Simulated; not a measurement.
**Single-point calculation of Al6H**

System: Al6H (slab, 7 atoms in the cell).
Method: DFT, PBEsol, plane waves, PAW, no spin polarisation.

The structure derives from an entry of the Crystallography Open Database.

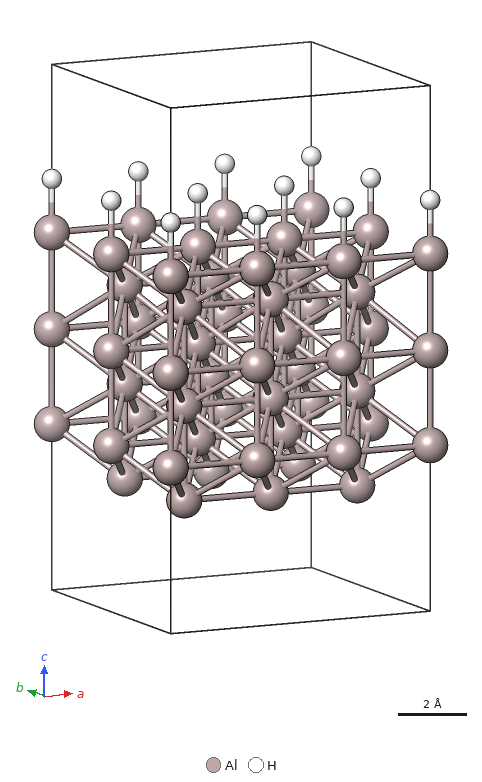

Fig. 1: The structure as given in the input (ball-and-stick view of the 3 × 2 repeat of the cell, with the vacuum cut short, seen slightly off an axis). Near neighbours in the crystal (not all of them lie inside the picture): Al has 7 Al at 2.84 Å; Al has 11 Al at 2.81 to 2.97 Å; Al has 12 Al at 2.84 to 2.97 Å; Al has 7 Al at 2.81 to 2.91 Å and 1 H at 1.61 Å; H has 1 Al at 1.61 Å.

The input:
```yaml
crystal:
  lattice:
    - [2.8394270062, 0.0, 0.0]
    - [0.0, 4.0155561815, 0.0]
    - [0.0, 0.0, 26.0985675155]
  atoms:
    - { symbol: Al, position: [0.5, 0.5, 0.3256883733] }
    - { symbol: Al, position: [0.0, 0.0, 0.3800865123] }
    - { symbol: Al, position: [0.5, 0.5, 0.4344846513] }
    - { symbol: Al, position: [0.0, 0.0, 0.4890820266] }
    - { symbol: Al, position: [0.5, 0.5, 0.5482490254] }
    - { symbol: Al, position: [0.0, 0.0, 0.6004192305] }
    - { symbol: H, position: [0.0, 0.0, 0.661936401] }
basis:
  ecutwfc: 420
  xc_grid: 3
  ecutrho_ratio: 9
kpoints:
  mp_grid: { grid: [10, 7, 1] }
hamiltonian:
  xc: pbesol
scf:
  occupations: { method: gaussian, width: 0.1 }
output:
  forces: true
  eigenvalues: true
efield:
  axis: 3
  dipole_correction: true
  ramp_width: 0.04
accuracy: low
```

Machine: 1 thread of Intel Xeon (Granite Rapids), 96 GiB of memory available, shared host.

Launched with:
```bash
dft run input.yaml --threads 1 --pin off --max-ram 2560MiB --backend cpu --events-out ev --progress --plain --runs-dir out
```

The program's output:
```
Engine: dft, x86_64-unknown-linux-gnu
Pseudopotentials: kind: paw
Pseudopotential: Al, paw, valence charge 3, recommended cutoff 420 eV (normal), Al.paw
Pseudopotential: H, paw, valence charge 1, recommended cutoff 420 eV (normal), H.paw
Functional definition: PBEsol
  exchange = pbesol_x
  correlation = pbesol_c
Crystal: 7 atoms, lattice volume = 297.573 Å³
Basis set: ecut = 420 eV, 5863 PW (Γ), exchange–correlation on 90×135×810 points (27 copies of the dense FFT grid, shifted against one another)
Bands: 17, of which v1, the nominal top of the filled ones, is band 10 counted from 1 (9 counted from 0)
Symmetry: 4 space group operations
Space group: Pmm2 (ITA 25), of the structure as read, at distance tolerance 6.7e-5 Å
k-points: 24 of 70
Non-local potential: Al, projectors of the file, l = 0: 2, l = 1: 2, l = 2: 1
Non-local potential: H, projectors of the file, l = 0: 2, l = 1: 1
PAW form: soft (Blöchl's): semilocal exchange-correlation on the pseudo side does not see the compensation charge
PAW frozen core: Al, regenerated for the run's functional, and the local potential with it (the file was generated under x = pbe(κ = 0.804, μ = 0.2195149727645171), c = pbe(β = 0.06672455060314922))
PAW one-centre angular grid: Al, 110 points (default); XC on 64 Gauss nodes
PAW one-centre angular grid: H, 110 points (default); XC on 64 Gauss nodes
Initial density: superposition of atomic densities (neutral atoms: chi_scale 0, normalization atom), corrected by the library's trained network
Initial wavefunctions: pseudopotential atomic-orbital guess
Functional: x = pbesol(κ = 0.804, μ = 0.12345679012345678), c = pbesol(β = 0.046)
SCF iter   1: F=—  HF=-3161.170060 eV  |F-HF|=—  |Δ(HF+E_count)|=         —  Δρ=2.69e-3  dr2=2.00e-1  ethr=1.77e-3  p=-0.108 e·Å  D=-6.56e-2 V/Å  ΔV_dip=1.71 eV  dr2_dipole=9.22e-2  V_vac-E_F(+/−)=5.73/4.02 eV  ⟨swp⟩=9.0  Hψ=3227  notcnv=0
efield: sawtooth ramp at fractional position 0.9738 (placed from the atoms, in the widest stretch of the axis that holds none; the zero of the levels goes with the place), width 0.0400; the density the first Hamiltonian is built on has a dipole p = -0.108 e·Å; the dipole correction subtracts the counter field D = -6.56e-2 V/Å, which shifts the + side's vacuum level by +1.71 eV against the − side's; the planar-averaged density in the ramp window peaks in size at 7.3e-6 e/Å³
preconditioner: auto → LDOS  [metal: Δε(μ)=0.008 eV  Ē_g=6.730 eV  σ=0.100 eV  W_gap=0.04  n_scr=28 (ndim 8)  ℏωp=9.4 eV  f_vac=0.534  D(μ)=3.97/eV (n_scr^D=12)  β→1.0]
SCF iter   2: F=—  HF=-3161.160972 eV  |F-HF|=—  |Δ(HF+E_count)|=   9.09e-3  Δρ=8.67e-4  dr2=2.30e-2  ethr=1.05e-3  p=-0.097 e·Å  D=-5.89e-2 V/Å  ΔV_dip=1.54 eV  dr2_dipole=1.22e-2  V_vac-E_F(+/−)=5.78/4.24 eV  ⟨swp⟩=1.2  Hψ=606  notcnv=0  defer=21
SCF iter   3: F=—  HF=-3161.160509 eV  |F-HF|=—  |Δ(HF+E_count)|=   4.63e-4  Δρ=2.46e-4  dr2=1.42e-3  ethr=1.21e-4  p=-0.091 e·Å  D=-5.52e-2 V/Å  ΔV_dip=1.44 eV  dr2_dipole=3.93e-4  V_vac-E_F(+/−)=5.73/4.29 eV  ⟨swp⟩=1.1  Hψ=359  notcnv=0  defer=23
SCF iter   4: F=—  HF=-3161.160439 eV  |F-HF|=—  |Δ(HF+E_count)|=   7.08e-5  Δρ=8.09e-5  dr2=7.41e-5  ethr=7.50e-6  p=-0.090 e·Å  D=-5.49e-2 V/Å  ΔV_dip=1.43 eV  dr2_dipole=1.30e-5  V_vac-E_F(+/−)=5.73/4.29 eV  ⟨swp⟩=2.6  Hψ=575  notcnv=0  defer=23
SCF iter   5: F=—  HF=-3161.160438 eV  |F-HF|=—  |Δ(HF+E_count)|=   1.14e-6  Δρ=1.83e-5  dr2=4.41e-6  ethr=3.90e-7  p=-0.090 e·Å  D=-5.50e-2 V/Å  ΔV_dip=1.44 eV  dr2_dipole=8.84e-7  V_vac-E_F(+/−)=5.73/4.29 eV  ⟨swp⟩=2.2  Hψ=502  notcnv=0  defer=22
SCF iter   6: F=—  HF=-3161.160439 eV  |F-HF|=—  |Δ(HF+E_count)|=   1.13e-6  Δρ=3.90e-6  dr2=3.48e-7  ethr=2.32e-8  p=-0.091 e·Å  D=-5.50e-2 V/Å  ΔV_dip=1.44 eV  dr2_dipole=1.49e-7  V_vac-E_F(+/−)=5.73/4.29 eV  ⟨swp⟩=2.1  Hψ=528  notcnv=0  defer=22
SCF iter   7: F=-3161.160439 eV  HF=-3161.160439 eV  |F-HF|=5.20e-10  |Δ(HF+E_count)|=   6.94e-8  Δρ=8.80e-7  dr2=1.10e-8  ethr=5.26e-10  p=-0.090 e·Å  D=-5.50e-2 V/Å  ΔV_dip=1.44 eV  dr2_dipole=1.12e-9  V_vac-E_F(+/−)=5.73/4.29 eV  ⟨swp⟩=14.2  Hψ=2515  notcnv=0
SCF 1 converged in 7 iterations: F = -3161.160439 eV  dr2 = 1.10e-8
  greatest PAW one-centre occupation: 0.477 electrons in one spin orbital (limit 2), on the Al atom at site 0 (counted from 0), in its partial waves of l = 0
SCF converged after 7 iterations
Free energy (F): -3161.160439 eV
Harris-Foulkes:  -3161.160439 eV  (|F-HF|=5.20e-10)
Internal energy: -3161.141730 eV  (E = F + TS)
E sigma→0 (E₀):  -3161.151085 eV
Entropy (-TS):   -0.018709 eV (-2.673 meV/atom)
Fermi energy:    -0.655463 eV
Dipole field:    D = -0.054990 V/Å  (p = -0.090431 e·Å, saw-weighted, corrected)
Work function:   Φ+ = 5.7293 eV   Φ− = 4.2941 eV
Levels:          The Fermi level and band energies are counted from a zero that moves with the ramp; work functions are not
--- Per-component energies (eV) ---
  E_band       = -89.701146
  E_kinetic    = 144.560019
  E_local      = -5051.876763  (includes V_loc(G=0)·N_el)
  E_nonlocal   = 64.309035
  E_hartree    = 2478.630728
  E_xc         = -241.231769
  E_vxc        = -181.145704  (∫ρ·V_xc dr)
  E_paw        = -2728.692422  (= ΣΔE_a)
  E_vpaw       = -22.255845  (= ΣTr[D̂ρ^β])
  E_aug_tail   = -0.000000  (compensation charges beyond the density's cutoff)
  E_efield     = 0.002486  (sawtooth field / dipole correction)
  E_vefield    = -0.549674  (∫n·V_field dr)
  E_ewald      = 2173.042120
  E_core_change = 0.114834  (= ΣΔE_core)
  E_smearing   = -0.018709  (= −TS)
  E_closure    = -0.000000  (closes the sum)
  Σ components = -3161.160439   (vs F -3161.160439, Δ=0.00e0)
--- Forces (eV/Å), atoms counted from 1 ---
  atom   1  Al     0.00000000     0.00000000     0.09715449
  atom   2  Al     0.00000000     0.00000000    -0.26139363
  atom   3  Al     0.00000000     0.00000000     0.14012760
  atom   4  Al     0.00000000     0.00000000     0.00939982
  atom   5  Al     0.00000000     0.00000000     0.00884413
  atom   6  Al     0.00000000     0.00000000     0.00225812
  atom   7  H      0.00000000     0.00000000     0.00359654
  max |Σ_I F_I| component: 1.29e-5 eV/Å
--- Band table (eV; the first three rows and the last of 24) ---
  k-point 0: bands = ["-11.3347", "-10.0759", "-8.2197", "-6.0848", "-4.1938", "-3.0694", "-1.9469", "-1.8774", "-1.6547", "-0.3456", "-0.0637", "0.8223", "1.7724", "2.4387", "3.2590", "3.9665", "4.2553"]
  k-point 1: bands = ["-11.1484", "-9.8928", "-8.0467", "-5.9626", "-4.7698", "-4.1678", "-3.4310", "-2.0584", "-1.3185", "0.3782", "0.6857", "1.2033", "1.7040", "3.3489", "3.5143", "3.7541", "4.2858"]
  k-point 2: bands = ["-10.5914", "-9.3472", "-7.5472", "-6.7638", "-5.6432", "-5.3981", "-3.7637", "-3.4546", "-1.3650", "-0.7644", "1.4082", "2.0174", "3.2819", "3.8744", "4.4175", "4.4705", "4.8109"]
  k-point 23: bands = ["-5.2513", "-5.2261", "-4.2538", "-4.0705", "-3.9112", "-3.8762", "-3.3429", "-2.7941", "-2.3010", "-2.1180", "-2.1033", "-0.7002", "-0.4980", "0.3919", "0.7695", "1.3298", "2.6894"]
```

Summary:

```tsv
quantity	value
outcome	converged
electrons treated	19
free energy	−3161.1604 eV
Fermi energy	−0.655 eV
gap on the k-point mesh	none (metallic)
largest force (length of the vector)	0.261 eV/Å
wall time	9.1 s
peak memory	0.98 GiB
```

Settings chosen away from the usual ones: basis.xc_grid set to 3; basis.ecutrho_ratio set to 9; accuracy set to low. These settings are looser than, or depart from, a standard set-up, so the numbers are not reference values for this system. The input asks for low accuracy.
